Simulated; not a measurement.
# Relaxation around Zn on the P site in Zn₂P₂O₇

Zn on the P site in Zn₂P₂O₇, a crystal with space group C2/m: charge state −2, in a supercell of 88 atoms whose total spin moment was set to 1 μB. The atoms were relaxed with PBEsol.

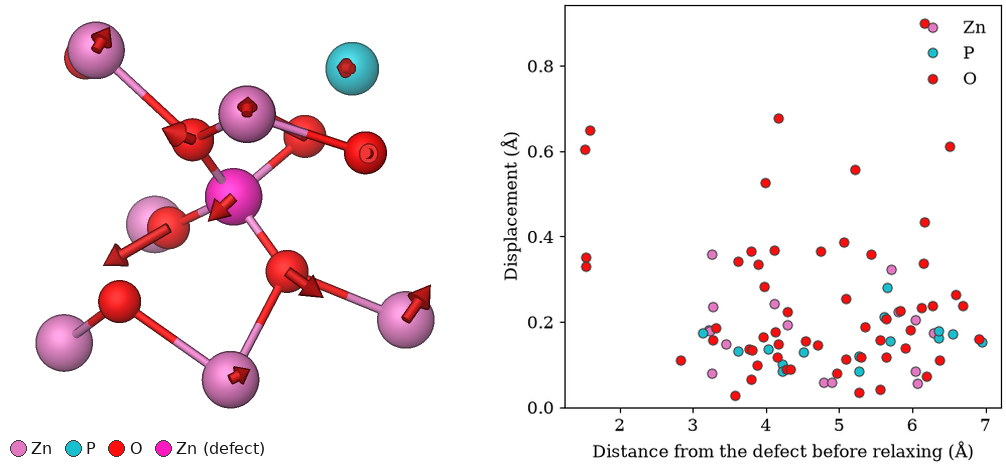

Left: the surroundings of the defect before relaxing, with arrows 2 times as long as the displacements. Right: how far each other atom moves.

The nearest neighbours of the Zn atom are four O. Their distance from it grows from 1.54 to 1.87 Å on average. Most of their motion is sideways. Zn itself leaves the site's centre by 0.28 Å. The largest displacement of another atom is 0.90 Å; beyond 4.5 Å, half the shortest distance between a defect and its periodic image, no atom moves by more than 0.90 Å.

The run (relaxation of atoms, PBEsol, spin-polarised, Zn17P15O56, 88 atoms, charge -2, k-mesh 1×1×1, cutoff 420 eV) took 15 min on 4 threads of Arm Neoverse V2, shared host.
